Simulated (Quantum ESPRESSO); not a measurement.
## BN (P6_3/mmc): modes at Γ and the response to a field

Which modes does BN (P6_3/mmc) have at the zone centre?

Main program and level: Quantum ESPRESSO 7.5; DFT LDA, scalar-relativistic, plane waves, PseudoDojo norm-conserving pseudopotentials.

The database entry behind the starting cell differs from later determinations by our own check (about 0.3 % short, minor phase), so it need not match the best structure at ambient conditions.

## Step 1: The structure

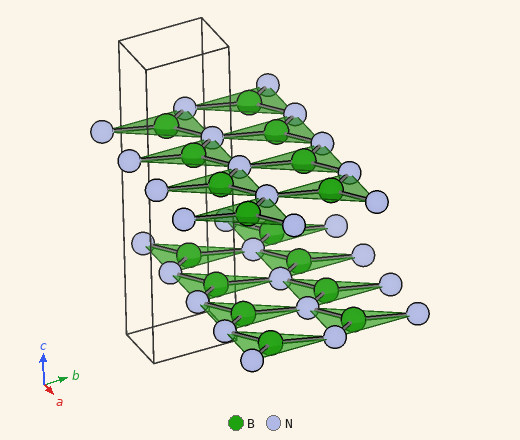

Start, viewed from a free direction; boron green, nitrogen light blue. 4×2×1 cells are drawn. Some periodic images of atoms are drawn too.

## Step 2: A probe with smearing

A cheap run with smearing and empty bands tells whether the crystal has a gap, which decides between fixed occupations and smearing later on.

The input, probe.in:

```
 &control
    calculation='scf',
    prefix='x',
    outdir='./tmp',
    pseudo_dir='./pseudo',
    tprnfor=.true.,
    tstress=.true.,
    verbosity='high',
 /
 &system
    ibrav=4,
    celldm(1)=4.72098939,
    celldm(3)=2.65614993,
    nat=4,
    ntyp=2,
    ecutwfc=92.0,
    occupations='smearing',
    smearing='gaussian',
    degauss=0.01,
 /
 &electrons
    conv_thr=1.0d-07,
    mixing_beta=0.7,
    electron_maxstep=100,
 /
ATOMIC_SPECIES
 B      10.8100  B.upf
 N      14.0070  N.upf
ATOMIC_POSITIONS crystal
 B      0.333333330   0.666666670   0.250000000
 B      0.666666670   0.333333330   0.750000000
 N      0.333333330   0.666666670   0.750000000
 N      0.666666670   0.333333330   0.250000000
K_POINTS automatic
 9 9 4 0 0 0
```

Run with:

```console
$ OMP_NUM_THREADS=1 mpirun -n 4 pw.x -nk 4 -in probe.in > probe.out
```

The log of the run:

```text
[banners, grids, parts of the stress and lines that vanish by symmetry left out]
Program PWSCF v.7.5
     bravais-lattice index     =            4
     lattice parameter (alat)  =       4.7210  a.u.
[...]
kinetic-energy cutoff     =      92.0000  Ry
     charge density cutoff     =     368.0000  Ry
     scf convergence threshold =      1.0E-07
[...]
Exchange-correlation= SLA  PW   NOGX NOGC
                           (   1   4   0   0   0   0   0)
[...]
24 Sym. Ops., with inversion, found (12 have fractional translation)
[...]
(     0          1          0      )
                  (     0          0          1      )
[...]
(  0.0000000  1.0000000  0.0000000 )
                  (  0.0000000  0.0000000  1.0000000 )
[...]
(     0         -1          0      )       ( -0.0000000 )
[...]
( -0.8660254 -0.5000000  0.0000000 )
                  (  0.0000000  0.0000000  1.0000000 )
[...]
number of k points=    36  Gaussian smearing, width (Ry)=  0.0100
[...]
c_bands:  1 eigenvalues not converged
[...]
End of self-consistent calculation
[...]
the Fermi energy is     6.3983 ev
!    total energy              =     -53.68539532 Ry
[...]
convergence has been achieved in   9 iterations
[...]
atom    1 type  1   force =     0.00000000   -0.00000000    0.00000000
     atom    2 type  1   force =     0.00000000    0.00000000    0.00000000
     atom    3 type  2   force =    -0.00000000   -0.00000000    0.00000000
     atom    4 type  2   force =    -0.00000000   -0.00000000   -0.00000000
[...]
Total force =     0.000000     Total SCF correction =     0.000000
[...]
total   stress  (Ry/bohr**3)                   (kbar)     P=      -28.66
[...]
XML data file, charge density, pseudopotentials, collected wavefunctions

   JOB DONE.
```

Wall time 7 s (4 MPI ranks of Arm Neoverse V1, shared host); 28 s of CPU time.

This step gave:

```
volume per atom   : 8.967 Å³
pressure          : -2.866 GPa
gap on the k-mesh : 4.257 eV
```

A gap of 4.3 eV opens on this mesh, so the crystal is taken as an insulator; the start stands at -2.9 GPa.

## Step 3: Relaxing the cell and atoms

The relaxation runs at a cutoff a fifth above that of the response, since stress converges more slowly with the basis than frequencies do. Forces and stress are brought to rest with tight thresholds.

The input, relax.in:

```
 &control
    calculation='vc-relax',
    prefix='x',
    outdir='./tmp',
    pseudo_dir='./pseudo',
    tprnfor=.true.,
    tstress=.true.,
    forc_conv_thr=2.0d-05,
    etot_conv_thr=1.0d-07,
    nstep=40,
 /
 &system
    ibrav=4,
    celldm(1)=4.72098939,
    celldm(3)=2.65614993,
    nat=4,
    ntyp=2,
    ecutwfc=110,
    occupations='fixed',
    nbnd=10,
 /
 &electrons
    conv_thr=1.0d-11,
    mixing_beta=0.7,
    electron_maxstep=100,
 /
 &ions
 /
 &cell
    press_conv_thr=0.2,
 /
ATOMIC_SPECIES
 B      10.8100  B.upf
 N      14.0070  N.upf
ATOMIC_POSITIONS crystal
 B      0.333333330   0.666666670   0.250000000
 B      0.666666670   0.333333330   0.750000000
 N      0.333333330   0.666666670   0.750000000
 N      0.666666670   0.333333330   0.250000000
K_POINTS automatic
 9 9 4 0 0 0
```

Run with:

```console
$ OMP_NUM_THREADS=1 mpirun -n 4 pw.x -nk 4 -in relax.in > relax.out
```

The log of the run:

```text
[banners, grids, parts of the stress and lines that vanish by symmetry left out]
[banner, memory and clock lines left out]
Program PWSCF v.7.5

[...]
kinetic-energy cutoff     =     110.0000  Ry
     charge density cutoff     =     440.0000  Ry
     scf convergence threshold =      1.0E-11
[...]
energy convergence thresh.=      1.0E-07
     force convergence thresh. =      2.0E-05
     press convergence thresh. =      2.0E-01
     Exchange-correlation= SLA  PW   NOGX NOGC
                           (   1   4   0   0   0   0   0)
[...]
24 Sym. Ops., with inversion, found (12 have fractional translation)
[...]
number of k points=    36
[...]
End of self-consistent calculation
[...]
highest occupied, lowest unoccupied level (ev):     4.4934    8.7500
!    total energy              =     -53.68543887 Ry
[...]
convergence has been achieved in  21 iterations
[...]
atom    1 type  1   force =     0.00000000   -0.00000000    0.00000000
     atom    2 type  1   force =     0.00000000    0.00000000   -0.00000000
     atom    3 type  2   force =     0.00000000    0.00000000    0.00000000
     atom    4 type  2   force =     0.00000000    0.00000000   -0.00000000
     Total force =     0.000000     Total SCF correction =     0.000000
[...]
total   stress  (Ry/bohr**3)                   (kbar)     P=      -28.97
[...]
number of bfgs steps    =   0
[...]
CELL_PARAMETERS (alat=  4.72098939)
[...]
ATOMIC_POSITIONS (crystal)
B                0.3333333300        0.6666666700        0.2500000000
B                0.6666666700        0.3333333300        0.7500000000
N                0.3333333300        0.6666666700        0.7500000000
N                0.6666666700        0.3333333300        0.2500000000
[...]
New effective cutoffs (rho, wfc):  445.75  111.52
[...]
End of self-consistent calculation
[...]
highest occupied, lowest unoccupied level (ev):     4.6266    8.9183
!    total energy              =     -53.68551122 Ry
[...]
convergence has been achieved in  10 iterations
[...]
atom    1 type  1   force =     0.00000000   -0.00000000    0.00000000
     atom    2 type  1   force =    -0.00000000    0.00000000   -0.00000000
     atom    3 type  2   force =     0.00000000    0.00000000   -0.00000000
     atom    4 type  2   force =    -0.00000000   -0.00000000   -0.00000000
     Total force =     0.000000     Total SCF correction =     0.000000
[...]
total   stress  (Ry/bohr**3)                   (kbar)     P=       22.11
[...]
number of bfgs steps    =   1
[...]
CELL_PARAMETERS (alat=  4.72098939)
[...]
ATOMIC_POSITIONS (crystal)
[...]
New effective cutoffs (rho, wfc):  442.99  110.81
[...]
End of self-consistent calculation
[...]
highest occupied, lowest unoccupied level (ev):     4.5748    8.8492
!    total energy              =     -53.68570118 Ry
[...]
convergence has been achieved in  11 iterations
[...]
atom    1 type  1   force =     0.00000000   -0.00000000   -0.00000000
     atom    2 type  1   force =     0.00000000    0.00000000    0.00000000
     atom    3 type  2   force =    -0.00000000    0.00000000    0.00000000
     atom    4 type  2   force =     0.00000000   -0.00000000   -0.00000000
     Total force =     0.000000     Total SCF correction =     0.000000
[...]
number of bfgs steps    =   6
[...]
highest occupied, lowest unoccupied level (ev):     4.6757    8.9392
!    total energy              =     -53.68576921 Ry
[...]
convergence has been achieved in   8 iterations
[...]
Total force =     0.000000     Total SCF correction =     0.000000
[...]
total   stress  (Ry/bohr**3)                   (kbar)     P=       -1.35
[...]
number of bfgs steps    =   7
[...]
highest occupied, lowest unoccupied level (ev):     4.7336    8.9915
!    total energy              =     -53.68579175 Ry
[...]
convergence has been achieved in   8 iterations
[...]
Total force =     0.000000     Total SCF correction =     0.000000
[...]
total   stress  (Ry/bohr**3)                   (kbar)     P=       -0.79
[...]
number of bfgs steps    =   8
[...]
New effective cutoffs (rho, wfc):  459.51  115.29
[...]
highest occupied, lowest unoccupied level (ev):     4.8151    9.0655
!    total energy              =     -53.68580232 Ry
[...]
convergence has been achieved in   8 iterations
[...]
Total force =     0.000000     Total SCF correction =     0.000000
[...]
total   stress  (Ry/bohr**3)                   (kbar)     P=        0.07
[...]
number of bfgs steps    =   9
[...]
CELL_PARAMETERS (alat=  4.72098939)
[...]
ATOMIC_POSITIONS (crystal)
[...]
New effective cutoffs (rho, wfc):  458.95  115.14
[...]
End of self-consistent calculation
[...]
highest occupied, lowest unoccupied level (ev):     4.8079    9.0589
!    total energy              =     -53.68580242 Ry
[...]
convergence has been achieved in   6 iterations
[...]
atom    1 type  1   force =     0.00000000    0.00000000   -0.00000000
     atom    2 type  1   force =     0.00000000   -0.00000000    0.00000000
     atom    3 type  2   force =     0.00000000    0.00000000    0.00000000
     atom    4 type  2   force =    -0.00000000   -0.00000000   -0.00000000
     Total force =     0.000000     Total SCF correction =     0.000000
[...]
total   stress  (Ry/bohr**3)                   (kbar)     P=       -0.00
[...]
bfgs converged in  11 scf cycles and  10 bfgs steps
[...]
End of BFGS Geometry Optimization
     Final enthalpy           =     -53.6858024165 Ry
     File ./tmp/x.bfgs deleted, as requested
[...]
CELL_PARAMETERS (alat=  4.72098939)
[...]
ATOMIC_POSITIONS (crystal)
[...]
N                0.3333333300        0.6666666700        0.7500000000
N                0.6666666700        0.3333333300        0.2500000000
[...]
Final scf calculation at the relaxed structure.
[...]
kinetic-energy cutoff     =     110.0000  Ry
     charge density cutoff     =     440.0000  Ry
     scf convergence threshold =      1.0E-13
[...]
press convergence thresh. =      2.0E-01
     Exchange-correlation= SLA  PW   NOGX NOGC
                           (   1   4   0   0   0   0   0)
[...]
24 Sym. Ops., with inversion, found (12 have fractional translation)
[...]
number of k points=    36
[...]
c_bands:  2 eigenvalues not converged
     c_bands:  1 eigenvalues not converged
[...]
End of self-consistent calculation
[...]
highest occupied, lowest unoccupied level (ev):     4.8079    9.0590
!    total energy              =     -53.68580009 Ry
[...]
convergence has been achieved in  16 iterations
[...]
atom    1 type  1   force =     0.00000000    0.00000000   -0.00000000
     atom    2 type  1   force =     0.00000000    0.00000000   -0.00000000
     atom    3 type  2   force =    -0.00000000   -0.00000000    0.00000000
     atom    4 type  2   force =    -0.00000000   -0.00000000   -0.00000000
     Total force =     0.000000     Total SCF correction =     0.000000
[...]
total   stress  (Ry/bohr**3)                   (kbar)     P=       -0.02
[...]
XML data file, charge density, pseudopotentials, collected wavefunctions
```

Run time: 72 s. Hardware: 4 MPI ranks; 4.8 min of CPU time.

Step by step:

```
step  energy less that of the first step (eV)  largest force (eV/Å)  pressure (GPa)  volume (Å³)
   1                                   0.0000                0.0000           -2.90        35.87
   2                                  -0.0010                0.0000            2.21        35.34
   3                                  -0.0036                0.0000           -0.19        35.55
   4                                  -0.0037                0.0000           -0.20        35.52
   5                                  -0.0038                0.0000           -0.20        35.48
   6                                  -0.0040                0.0000           -0.19        35.42
   7                                  -0.0042                0.0000           -0.17        35.34
   8                                  -0.0045                0.0000           -0.14        35.21
   9                                  -0.0048                0.0000           -0.08        35.02
  10                                  -0.0049                0.0000            0.01        34.76
  11                                  -0.0049                0.0000            0.00        34.78
  12                                  -0.0049                0.0000            0.00        34.78
```

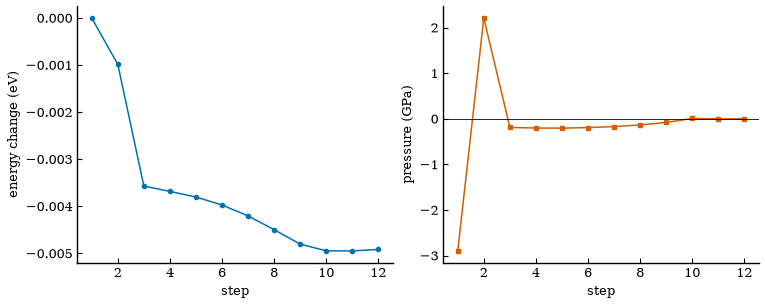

Energy and pressure along the relaxation.

```
conventional cell, symmetrised  before  after  change
                         a (Å)   2.498  2.489  -0.4 %
                         b (Å)   2.498  2.489  -0.4 %
                         c (Å)   6.636  6.483  -2.3 %
              volume (Å³/atom)    8.97   8.70  -3.0 %
```

Final coordinates:

```
CELL_PARAMETERS angstrom
2.48909 0.00000 0.00000
-1.24454 2.15561 0.00000
0.00000 0.00000 6.48277
ATOMIC_POSITIONS crystal
B 0.33333 0.66667 0.25000
B 0.66667 0.33333 0.75000
N 0.33333 0.66667 0.75000
N 0.66667 0.33333 0.25000
```

The last row of the table of steps is pw.x's closing run on a basis chosen anew for the final cell, so its energy can jump.

This step gave:

| Quantity | Value |
| --- | --- |
| volume per atom | 8.696 Å³ |
| pressure | -0.001667 GPa |
| gap on the k-mesh | 4.251 eV |

The volume changes by -3.0 % from the cell with which this run began.

## Step 4: Self-consistent run for the response

The response is built on this ground state, so it is converged far tighter than an energy would need. With a gap, occupations are fixed, which also allows the response to an electric field.

The input, scf.in:

```
 &control
    calculation='scf',
    prefix='x',
    outdir='./tmp',
    pseudo_dir='./pseudo',
    tprnfor=.true.,
    tstress=.true.,
 /
 &system
    ibrav=4,
    celldm(1)=4.70368953,
    celldm(3)=2.60447734,
    nat=4,
    ntyp=2,
    ecutwfc=92.0,
    occupations='fixed',
    nbnd=10,
 /
 &electrons
    conv_thr=1.0d-12,
    mixing_beta=0.7,
    electron_maxstep=100,
 /
ATOMIC_SPECIES
 B      10.8100  B.upf
 N      14.0070  N.upf
ATOMIC_POSITIONS crystal
 B      0.333333333   0.666666667   0.250000000
 B      0.666666667   0.333333333   0.750000000
 N      0.333333333   0.666666667   0.750000000
 N      0.666666667   0.333333333   0.250000000
K_POINTS automatic
 12 12 4 0 0 0
```

Run with:

```console
$ OMP_NUM_THREADS=1 mpirun -n 4 pw.x -nk 4 -in scf.in > scf.out
```

The log of the run:

```text
[banners, grids, parts of the stress and lines that vanish by symmetry left out]
[banner, memory and clock lines left out]
Program PWSCF v.7.5

[...]
kinetic-energy cutoff     =      92.0000  Ry
     charge density cutoff     =     368.0000  Ry
     scf convergence threshold =      1.0E-12
[...]
Exchange-correlation= SLA  PW   NOGX NOGC
                           (   1   4   0   0   0   0   0)
[...]
24 Sym. Ops., with inversion, found (12 have fractional translation)
[...]
number of k points=    57
[...]
End of self-consistent calculation
[...]
highest occupied, lowest unoccupied level (ev):     4.8298    8.9220
!    total energy              =     -53.68575687 Ry
[...]
convergence has been achieved in  25 iterations
[...]
atom    1 type  1   force =    -0.00000000   -0.00000000    0.00000000
     atom    2 type  1   force =     0.00000000    0.00000000    0.00000000
     atom    3 type  2   force =     0.00000000    0.00000000   -0.00000000
     atom    4 type  2   force =     0.00000000    0.00000000   -0.00000000
     Total force =     0.000000     Total SCF correction =     0.000000
[...]
total   stress  (Ry/bohr**3)                   (kbar)     P=       -0.02
[...]
XML data file, charge density, pseudopotentials, collected wavefunctions
```

The job ended after 20 s (4 MPI ranks; 78 s of CPU time).

This step gave:

* pressure: -0.002333 GPa
* gap on the k-mesh: 4.092 eV

The cell stands at -0.0023 GPa, close enough for phonons.

[end of part 1 of 3]

[Host names and launcher messages were left out of these logs when they were recorded.]

[Logs are printed without paths, hosts, clocks, repeated set-up lines and the standing remarks that a program may print on its own settings, such as how far it seeks lower states.]

[Hosts, paths, dates, database ids (printed as entryN), source tags and the programs' standing remarks are cut or masked in the printed files.]
